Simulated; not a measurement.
# H_i (antibonding, by C) (+1) in a 108-atom cell of SiC (P6_3mc)

One charge state (+1) of a hydrogen interstitial in SiC (P6_3mc), run in a cell of 108 host atoms with 1 H put in.

Program: an electronic-structure code. Level of theory: plane-wave PAW DFT, r2SCAN; relaxation and single points of a defect supercell at fixed charge in a uniform background. Results are calculated unless marked as measured.

### Step 1. The starting structure

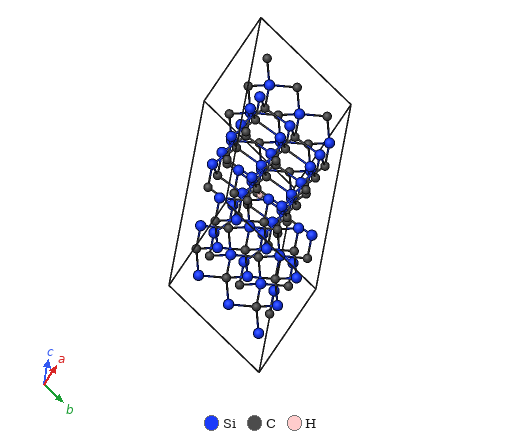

The starting structure, seen from a free direction (silicon blue, carbon dark grey, hydrogen pink).

The cell holds 109 atoms: 54 Si, 54 C and 1 H. Its edges and angles: a = 8.959 Å, b = 8.959 Å, c = 14.655 Å, α = 90.0°, β = 90.0°, γ = 120.0°. It derives from SiC (space group P6_3mc). Nearest the centre at fractional (0.491, 0.509, 0.566): H109 at 0.00 Å, C59 at 1.07 Å, Si51 at 1.78 Å, Si101 at 1.79 Å, Si53 at 1.79 Å, C57 at 2.20 Å, C71 at 2.20 Å, C23 at 2.20 Å. The cell carries charge +1.

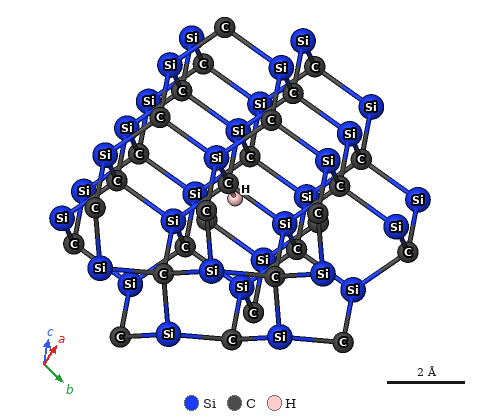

The atoms within 5 Å of the centre.

Screening for the image-charge correction: ε∞ = (7.09, 7.09, 7.35), ε0 = (10.43, 10.43, 10.95), computed on the host (DFPT, PBEsol, on the r2SCAN cell), and a cell off the functional's own equilibrium shifts the ionic part.

The relaxed host is scaled by −3.0 % along all axes; the dielectric constants are those of the unstrained host.

The cell's shortest repeat is 9.0 Å.

### Step 2. Relaxing the atoms, r2SCAN

Each atom starts 0.05 Å or so off its site in a random direction: a symmetric start keeps its symmetry, and would miss off-centre moves and Jahn–Teller distortions. Forces are taken at one point at (¼, ¼, ¼). The cell holds 1 electron fewer than the neutral one, with a uniform background that keeps it neutral on the whole.

Contents of qp1.relax/input.yaml:

```yaml
crystal:
  lattice:
    - [8.95891508, 0.0, 0.0]
    - [-4.47945754, 7.75864805, 0.0]
    - [0.0, 0.0, 14.65462847]
  atoms:
    - { symbol: Si, position: [0.11111111, 0.22222222, 0.8329854] }
    - { symbol: Si, position: [0.22222222, 0.11111111, 0.3329854] }
    - { symbol: Si, position: [0.22222222, 0.11111111, 0.66650102] }
[... 1 atom line left out ...]
    - { symbol: Si, position: [0.0, 0.0, 0.49972248] }
[... 3 atom lines left out ...]
    - { symbol: C, position: [0.11111111, 0.22222222, 0.70799668] }
[... 1 atom line left out ...]
    - { symbol: C, position: [0.22222222, 0.11111111, 0.54152848] }
[... 2 atom lines left out ...]
    - { symbol: Si, position: [0.22222222, 0.44444444, 0.3329854] }
    - { symbol: Si, position: [0.22222222, 0.44444444, 0.66650102] }
[... 1 atom line left out ...]
    - { symbol: Si, position: [0.0, 0.33333333, 0.49972248] }
[... 3 atom lines left out ...]
    - { symbol: C, position: [0.11111111, 0.55555556, 0.70799668] }
[... 1 atom line left out ...]
    - { symbol: C, position: [0.22222222, 0.44444444, 0.54152848] }
[... 3 atom lines left out ...]
    - { symbol: Si, position: [0.22222222, 0.77777778, 0.66650102] }
[... 1 atom line left out ...]
    - { symbol: Si, position: [0.0, 0.66666667, 0.49972248] }
[... 5 atom lines left out ...]
    - { symbol: C, position: [0.22222222, 0.77777778, 0.54152848] }
[... 1 atom line left out ...]
    - { symbol: Si, position: [0.44444444, 0.22222222, 0.8329854] }
[... 1 atom line left out ...]
    - { symbol: Si, position: [0.55555556, 0.11111111, 0.66650102] }
[... 1 atom line left out ...]
    - { symbol: Si, position: [0.33333333, 0.0, 0.49972248] }
[... 3 atom lines left out ...]
    - { symbol: C, position: [0.44444444, 0.22222222, 0.70799668] }
[... 1 atom line left out ...]
    - { symbol: C, position: [0.55555556, 0.11111111, 0.54152848] }
[... 1 atom line left out ...]
    - { symbol: Si, position: [0.44444444, 0.55555556, 0.8329854] }
    - { symbol: Si, position: [0.55555556, 0.44444444, 0.3329854] }
    - { symbol: Si, position: [0.55555556, 0.44444444, 0.66650102] }
[... 1 atom line left out ...]
    - { symbol: Si, position: [0.33333333, 0.33333333, 0.49972248] }
[... 2 atom lines left out ...]
    - { symbol: C, position: [0.33333333, 0.33333333, 0.37436694] }
    - { symbol: C, position: [0.44444444, 0.55555556, 0.70799668] }
[... 1 atom line left out ...]
    - { symbol: C, position: [0.55555556, 0.44444444, 0.54152848] }
[... 2 atom lines left out ...]
    - { symbol: Si, position: [0.55555556, 0.77777778, 0.3329854] }
    - { symbol: Si, position: [0.55555556, 0.77777778, 0.66650102] }
[... 1 atom line left out ...]
    - { symbol: Si, position: [0.33333333, 0.66666667, 0.49972248] }
[... 2 atom lines left out ...]
    - { symbol: C, position: [0.33333333, 0.66666667, 0.37436694] }
    - { symbol: C, position: [0.44444444, 0.88888889, 0.70799668] }
[... 1 atom line left out ...]
    - { symbol: C, position: [0.55555556, 0.77777778, 0.54152848] }
[... 5 atom lines left out ...]
    - { symbol: Si, position: [0.66666667, 0.0, 0.49972248] }
[... 7 atom lines left out ...]
    - { symbol: Si, position: [0.77777778, 0.55555556, 0.8329854] }
[... 1 atom line left out ...]
    - { symbol: Si, position: [0.88888889, 0.44444444, 0.66650102] }
[... 1 atom line left out ...]
    - { symbol: Si, position: [0.66666667, 0.33333333, 0.49972248] }
[... 2 atom lines left out ...]
    - { symbol: C, position: [0.66666667, 0.33333333, 0.37436694] }
    - { symbol: C, position: [0.77777778, 0.55555556, 0.70799668] }
[... 1 atom line left out ...]
    - { symbol: C, position: [0.88888889, 0.44444444, 0.54152848] }
[... 2 atom lines left out ...]
    - { symbol: Si, position: [0.88888889, 0.77777778, 0.3329854] }
    - { symbol: Si, position: [0.88888889, 0.77777778, 0.66650102] }
[... 1 atom line left out ...]
    - { symbol: Si, position: [0.66666667, 0.66666667, 0.49972248] }
[... 2 atom lines left out ...]
    - { symbol: C, position: [0.66666667, 0.66666667, 0.37436694] }
    - { symbol: C, position: [0.77777778, 0.88888889, 0.70799668] }
[... 1 atom line left out ...]
    - { symbol: C, position: [0.88888889, 0.77777778, 0.54152848] }
[... 1 atom line left out ...]
    - { symbol: H, position: [0.490717, 0.509283, 0.565909] }
  host:
    repeats: [3, 3, 1]
    atoms:
      - { symbol: Si, position: [0.33333333, 0.66666667, 0.8329854] }
      - { symbol: Si, position: [0.66666667, 0.33333333, 0.3329854] }
      # ... 10 more atoms of the perfect host
total_charge: 1
basis:
  ecutwfc: 500
  xc_grid: 2
hamiltonian:
  xc: r2scan
  pseudopotentials: { kind: paw, paw: { folder: soft_1 } }
kpoints:
  mp_grid: { grid: [1, 1, 1], shift: [0.25, 0.25, 0.25] }
scf:
  occupations: { method: fixed }
  max_iter: 80
output:
  forces: true
  charged_corrections:
    epsilon: [7.09, 7.09, 7.35]
    static_epsilon: [10.43, 10.43, 10.95]
    defect_position: [0.490717, 0.509283, 0.565909]
relax:
  f_tol: 0.02
  max_steps: 80
  random_displacement: { amplitude: 0.05, seed: 1863 }
checkpoint:
  write: "../qp1.relax.run"
  compress: false
  write_wavefunctions: true
  write_every: 100000
```

The run is started by

```bash
dft run input.yaml --threads 8 --pin off --max-ram 15073MiB --backend cpu --events-out ev --progress --plain --runs-dir out
```

Numbers of over 12 decimals in the logs are rounded to 6 here.

What it wrote:

```text
[... repeated set-up lines and file paths are left out, and long positions are rounded to six places ...]
Engine: dft, aarch64-unknown-linux-gnu
Pseudopotentials: kind: paw
Pseudopotential: Si, paw, valence charge 4, recommended cutoff 500 eV (meta_gga), soft_1/Si.paw
Pseudopotential: C, paw, valence charge 4, recommended cutoff 500 eV (meta_gga), soft_1/C.paw
Pseudopotential: H, paw, valence charge 1, recommended cutoff 500 eV (meta_gga), soft_1/H.paw
Functional definition: r2SCAN
  parameter k0 = 0.174
  parameter k1 = 0.065
  parameter a1 = 4.9479
  exchange = r2scan_x(k0 = k0, k1 = k1, a1 = a1)
  correlation = r2scan_c
Crystal: 109 atoms, lattice volume = 1018.630 Å³
Basis set: ecut = 500 eV, 25889 PW (Γ), exchange–correlation on 144×144×216 points (8 copies of the dense FFT grid, shifted against one another)
Bands: 325, of which v1, the nominal top of the filled ones, is band 216 counted from 1 (215 counted from 0)
Symmetry: 1 space group operations
k-points: 1
Non-local potential: Si, projectors of the file, l = 0: 2, l = 1: 2, l = 2: 1
Non-local potential: C, projectors of the file, l = 0: 2, l = 1: 2, l = 2: 1
Non-local potential: H, projectors of the file, l = 0: 2, l = 1: 1
PAW form: soft (Blöchl's): semilocal exchange-correlation on the pseudo side does not see the compensation charge
PAW frozen core: Si, regenerated for the run's functional (the file was generated under x = pbe(κ = 0.804, μ = 0.219515), c = pbe(β = 0.066725))
PAW frozen core: C, regenerated for the run's functional (the file was generated under x = pbe(κ = 0.804, μ = 0.219515), c = pbe(β = 0.066725))
PAW one-centre angular grid: Si, 302 points (default); XC on 160 Gauss nodes
PAW one-centre angular grid: C, 302 points (default); XC on 219 of its mesh's 2255 points in the sphere
PAW one-centre angular grid: H, 302 points (default); XC on 160 Gauss nodes
Initial density: superposition of atomic densities (chi_scale 0.1, normalization cell, long waves kept (reshape's long-wave potential 0.02 eV rms))
Initial wavefunctions: pseudopotential atomic-orbital guess
Functional: x = r2scan, c = r2scan; τ floored in thin density (d = 2e-4 eV/Å³)
SCF iter   1: F=—  HF=-48220.196526 eV  |F-HF|=—  |Δ(HF+E_count)|=         —  Δρ=1.52e-1  dr2=2.79e2  dr2_τ=3.41e1  ethr=3.10e-3  ⟨swp⟩=5.0  Hψ=1113  notcnv=0  defer=104
preconditioner: auto → Resta (q_TF=auto, 2.365 Å⁻¹)  ε∞=3.7  [insulator: Δε(μ)=4.481 eV  Ē_g=14.584 eV  n_scr=244 (ndim 8)  ℏωp=24.2 eV  f_vac=0.000  ε∞_Penn≈3.7]
SCF iter   2: F=—  HF=-48148.318444 eV  |F-HF|=—  |Δ(HF+E_count)|=    7.19e1  Δρ=5.56e-2  dr2=3.02e1  dr2_τ=3.11e0  ethr=3.10e-3  ⟨swp⟩=3.0  Hψ=720  notcnv=0  defer=105
SCF iter   3: F=—  HF=-48148.955589 eV  |F-HF|=—  |Δ(HF+E_count)|=   6.37e-1  Δρ=1.96e-2  dr2=2.51e0  dr2_τ=9.52e-2  ethr=3.10e-3  ⟨swp⟩=2.0  Hψ=554  notcnv=0  defer=105
SCF iter   4: F=—  HF=-48149.474944 eV  |F-HF|=—  |Δ(HF+E_count)|=   5.19e-1  Δρ=1.95e-3  dr2=2.86e-2  dr2_τ=3.85e-3  ethr=5.81e-4  ⟨swp⟩=3.0  Hψ=439  notcnv=0  defer=107
SCF iter   5: F=—  HF=-48149.474897 eV  |F-HF|=—  |Δ(HF+E_count)|=   4.62e-5  Δρ=4.21e-4  dr2=2.26e-3  dr2_τ=1.75e-4  ethr=6.63e-6  ⟨swp⟩=3.0  Hψ=438  notcnv=0  defer=107
SCF iter   6: F=—  HF=-48149.475307 eV  |F-HF|=—  |Δ(HF+E_count)|=   4.10e-4  Δρ=1.11e-4  dr2=1.54e-4  dr2_τ=1.29e-5  ethr=5.24e-7  ⟨swp⟩=2.0  Hψ=449  notcnv=0  defer=107
SCF iter   7: F=-48149.475325 eV  HF=-48149.475325 eV  |F-HF|=7.71e-7  |Δ(HF+E_count)|=   1.79e-5  Δρ=2.73e-5  dr2=7.13e-6  dr2_τ=5.29e-7  ethr=2.31e-9  ⟨swp⟩=4.0  Hψ=1223  notcnv=0
SCF 1 converged in 7 iterations: F = -48149.475325 eV  dr2 = 7.13e-6
  greatest PAW one-centre occupation: 0.696 electrons in one spin orbital (limit 2), on the C atom at site 58 (counted from 0), in its partial waves of l = 0
relax step   1: F+E_penalty+E_count = -48149.47532452 eV  Δ(F+E_penalty+E_count) = +0.000e0 eV  max|allowed force component| = 5.606e0 eV/Å  Δτ_max = 0.0000 Å  (7 SCF iters, dr2 threshold 1.00e-5 eV, accepted)
[... the SCF cycles and remarks between the steps are left out from here to the last step ...]
relax step   2: F+E_penalty+E_count = -48153.53091780 eV  Δ(F+E_penalty+E_count) = -4.056e0 eV  max|allowed force component| = 2.208e0 eV/Å  Δτ_max = 0.0960 Å  (6 SCF iters, dr2 threshold 1.00e-4 eV, accepted)
relax step   3: F+E_penalty+E_count = -48154.76834797 eV  Δ(F+E_penalty+E_count) = -1.237e0 eV  max|allowed force component| = 2.245e-1 eV/Å  Δτ_max = 0.0594 Å  (5 SCF iters, dr2 threshold 1.00e-4 eV, accepted)
relax step   4: F+E_penalty+E_count = -48154.79425157 eV  Δ(F+E_penalty+E_count) = -2.590e-2 eV  max|allowed force component| = 7.121e-2 eV/Å  Δτ_max = 0.0115 Å  (5 SCF iters, dr2 threshold 3.15e-6 eV, accepted)
relax step   5: F+E_penalty+E_count = -48154.79560719 eV  Δ(F+E_penalty+E_count) = -1.356e-3 eV  max|allowed force component| = 4.606e-2 eV/Å  Δτ_max = 0.0044 Å  (5 SCF iters, accepted)
relax step   6: F+E_penalty+E_count = -48154.79580688 eV  Δ(F+E_penalty+E_count) = -1.997e-4 eV  max|allowed force component| = 3.273e-2 eV/Å  Δτ_max = 0.0030 Å  (4 SCF iters, accepted)
relax step   7: F+E_penalty+E_count = -48154.79611333 eV  Δ(F+E_penalty+E_count) = -3.065e-4 eV  max|allowed force component| = 2.655e-2 eV/Å  Δτ_max = 0.0093 Å  (4 SCF iters, dr2 threshold 4.48e-7 eV, accepted)
relax step   8: F+E_penalty+E_count = -48154.79669088 eV  Δ(F+E_penalty+E_count) = -5.775e-4 eV  max|allowed force component| = 2.861e-2 eV/Å  Δτ_max = 0.0250 Å  (5 SCF iters, accepted)
relax step   9: F+E_penalty+E_count = -48154.78326607 eV  Δ(F+E_penalty+E_count) = +1.342e-2 eV  max|allowed force component| = 3.169e-1 eV/Å  Δτ_max = 0.0297 Å  (5 SCF iters, dr2 threshold 5.39e-7 eV, rejected (line search))
relax step  10: F+E_penalty+E_count = -48154.79709536 eV  Δ(F+E_penalty+E_count) = -4.045e-4 eV  max|allowed force component| = 1.091e-2 eV/Å  Δτ_max = 0.0144 Å  (5 SCF iters, accepted)
SCF iter   1: F=—  HF=-48154.796879 eV  |F-HF|=—  |Δ(HF+E_count)|=         —  Δρ=4.15e-4  dr2=8.99e-4  dr2_τ=2.69e-4  ethr=1.07e-5  ⟨swp⟩=5.0  Hψ=619  notcnv=0  defer=107
SCF iter   2: F=—  HF=-48154.797044 eV  |F-HF|=—  |Δ(HF+E_count)|=   1.65e-4  Δρ=2.27e-4  dr2=2.36e-4  dr2_τ=9.27e-6  ethr=2.08e-7  ⟨swp⟩=2.0  Hψ=541  notcnv=0  defer=107
SCF iter   3: F=—  HF=-48154.797056 eV  |F-HF|=—  |Δ(HF+E_count)|=   1.19e-5  Δρ=2.64e-5  dr2=4.20e-6  dr2_τ=9.15e-7  ethr=5.45e-8  ⟨swp⟩=2.0  Hψ=434  notcnv=0  defer=107
SCF iter   4: F=—  HF=-48154.797276 eV  |F-HF|=—  |Δ(HF+E_count)|=   2.20e-4  Δρ=6.05e-6  dr2=2.33e-7  dr2_τ=1.91e-8  ethr=9.73e-10  ⟨swp⟩=2.0  Hψ=437  notcnv=0  defer=105
SCF iter   5: F=-48154.797276 eV  HF=-48154.797276 eV  |F-HF|=4.43e-9  |Δ(HF+E_count)|=   1.47e-7  Δρ=1.20e-6  dr2=9.52e-9  dr2_τ=1.40e-9  ethr=2.31e-11  ⟨swp⟩=5.0  Hψ=925  notcnv=0
SCF 11 converged in 5 iterations: F = -48154.797276 eV  dr2 = 9.52e-9
relax step  11: F+E_penalty+E_count = -48154.79727628 eV  Δ(F+E_penalty+E_count) = -1.809e-4 eV  max|allowed force component| = 1.006e-2 eV/Å  Δτ_max = 0.0263 Å  (5 SCF iters, accepted)
NSCF: frozen V_eff on 1 k-points
the band table was solved once a step of the walk had ended and its energy, with any forces and stress, was formed, with the checks that follow a solve (1750 applications of the Hamiltonian). They found nothing against the state; [...]
iter 1 solved again at ethr=2.22e-12 eV; its pass at ethr=3.10e-3 eV (dr2=9.57e-9 eV) is discarded
SCF iter   1: F=—  HF=-48154.797276 eV  |F-HF|=—  |Δ(HF+E_count)|=         —  Δρ=1.20e-6  dr2=9.54e-9  dr2_τ=1.40e-9  ethr=2.22e-12  ⟨swp⟩=2.0  Hψ=1115  notcnv=0
SCF iter   2: F=-48154.797276 eV  HF=-48154.797276 eV  |F-HF|=2.62e-9  |Δ(HF+E_count)|=   3.88e-9  Δρ=6.71e-7  dr2=2.72e-9  dr2_τ=1.41e-10  ethr=2.21e-12  ⟨swp⟩=3.0  Hψ=707  notcnv=0
SCF 12 converged in 2 iterations: F = -48154.797276 eV  dr2 = 2.72e-9
NSCF: frozen V_eff on 1 k-points
the band table was solved once a step of the walk had ended and its energy, with any forces and stress, was formed, with the checks that follow a solve (1049 applications of the Hamiltonian). They found nothing against the state; [...]
SCF converged after 2 iterations
Free energy (F): -48154.797276 eV
Harris-Foulkes:  -48154.797276 eV  (|F-HF|=2.62e-9)
Internal energy: -48154.797276 eV  (E = F + TS)
E sigma→0 (E₀):  -48154.797276 eV
Fermi energy:    10.345530 eV
--- Per-component energies (eV) ---
  E_band       = 1770.086670
  E_kinetic    = 7493.005617
  E_local      = -4830.993952  (includes V_loc(G=0)·N_el)
  E_nonlocal   = 2435.928563
  E_hartree    = 1697.080577
  E_xc         = -5573.917520
  E_vxc        = -6493.696669  (∫ρ·V_xc dr)
  E_paw        = -33497.269247  (= ΣΔE_a)
  E_vpaw       = -529.007397  (= ΣTr[D̂ρ^β])
  E_aug_tail   = 0.000691  (compensation charges beyond the density's cutoff)
  E_vtau       = 300.688679  (kinetic-family band-sum trace: ∫τ·v_τ [+ j·A + Jᵃ·Aᵃ] dr)
  E_ewald      = -15873.166828
  E_core_change = -5.465177  (= ΣΔE_core)
  E_smearing   = -0.000000  (= −TS)
  E_closure    = -0.000000  (closes the sum)
  E_deformation_potential = 19.841765  (in the stress; not in F)
  Σ components = -48154.797276   (vs F -48154.797276, Δ=0.00e0)
--- Forces (eV/Å), atoms counted from 1 ---
  atom   1  Si    -0.00014637     0.00127831    -0.00108427
  atom   2  Si     0.00065333     0.00037604    -0.00004822
  [... 12 atoms left out ...]
  atom  15  Si    -0.00143083     0.00096507     0.00045832
  [... 7 atoms left out ...]
  atom  23  C      0.00057424    -0.00054854    -0.00217926
  [... 27 atoms left out ...]
  atom  51  Si     0.00011055     0.00154870    -0.00118931
  [... 1 atom left out ...]
  atom  53  Si     0.00172113     0.00391063     0.00029416
  [... 3 atoms left out ...]
  atom  57  C      0.00178820     0.00027519    -0.00246309
  [... 1 atom left out ...]
  atom  59  C     -0.00805990     0.00459242    -0.00383722
  [... 3 atoms left out ...]
  atom  63  Si    -0.00219117     0.00051269     0.00081552
  [... 7 atoms left out ...]
  atom  71  C      0.00102389     0.00061387    -0.00242015
  [... 29 atoms left out ...]
  atom 101  Si     0.00100606     0.00156516    -0.00261435
  [... 7 atoms left out ...]
  atom 109  H      0.01012970    -0.00569479     0.00040210
  max |Σ_I F_I| component: 8.15e-2 eV/Å
--- Charged-cell corrections in eV (Makov–Payne, q = +1.000 e, ε = [10.430, 10.430, 10.950]) ---
  F (periodic)     = -48154.797276  (uncorrected; the corrections below are reported, never added to it)
  E_corr1          = +0.171673  (monopole, q²α_M/2ε̄L, of the cell on which ε is isotropic)
  F Makov-Payne    = -48154.625603  (F + E_corr1; no measured alignment; for a localised charge, not one spread in a band: unchecked)
  no potential alignment in this run, which stands beside a crystal: run the host's input off dft write-host-input, and read the two finished runs by dft place-levels (neither reads a slab, a wire or a sheet, whose cell leaves a vacuum)
--- Band table (eV) ---
  k-point 0: bands = ["-6.3562", "-5.7735", "-5.5894", "-5.4232", [... 317 left out ...] "20.0481", "20.0836", "20.1015", "20.1074"]
--- Relaxed structure (11 steps of the walk, 10 accepted, 0 SCFs on fresh bases) ---
  F+E_penalty+E_count = -48154.79727628 eV   max|allowed force component| = 1.006e-2 eV/Å
  atoms:
    - { symbol: Si, position: [0.112301, 0.221660, 0.833797] }
    - { symbol: Si, position: [0.221321, 0.110645, 0.331918] }
    [... 12 atoms left out ...]
    - { symbol: Si, position: [0.222246, 0.443211, 0.667410] }
    [... 7 atoms left out ...]
    - { symbol: C, position: [0.222348, 0.444265, 0.541613] }
    [... 27 atoms left out ...]
    - { symbol: Si, position: [0.559599, 0.441621, 0.673569] }
    [... 1 atom left out ...]
    - { symbol: Si, position: [0.322402, 0.324633, 0.496100] }
    [... 3 atoms left out ...]
    - { symbol: C, position: [0.446502, 0.554520, 0.708231] }
    [... 1 atom left out ...]
    - { symbol: C, position: [0.552573, 0.448677, 0.543155] }
    [... 3 atoms left out ...]
    - { symbol: Si, position: [0.557799, 0.778766, 0.667398] }
    [... 7 atoms left out ...]
    - { symbol: C, position: [0.556796, 0.778735, 0.541630] }
    [... 29 atoms left out ...]
    - { symbol: Si, position: [0.676241, 0.678445, 0.496243] }
    [... 7 atoms left out ...]
    - { symbol: H, position: [0.484548, 0.514367, 0.568789] }
```

It took 3.9 min on 8 threads of Arm Neoverse N1, shared host; peak memory 2.9 GiB.

(Continued in part 2 of 2.)

[Logs are printed without paths, hosts, clocks, repeated set-up lines and the standing remarks that a program may print on its own settings, such as how far it seeks lower states.]

[Hosts, paths, dates, database ids (printed as entryN), source tags and the programs' standing remarks are cut or masked in the printed files.]

[A defect's name tells the site on which it was built; relaxed atoms can leave that site.]

[For some hosts the program warned that the k-mesh of the response run may be too coarse for force constants and the static dielectric constant; such warnings are not shown here.]
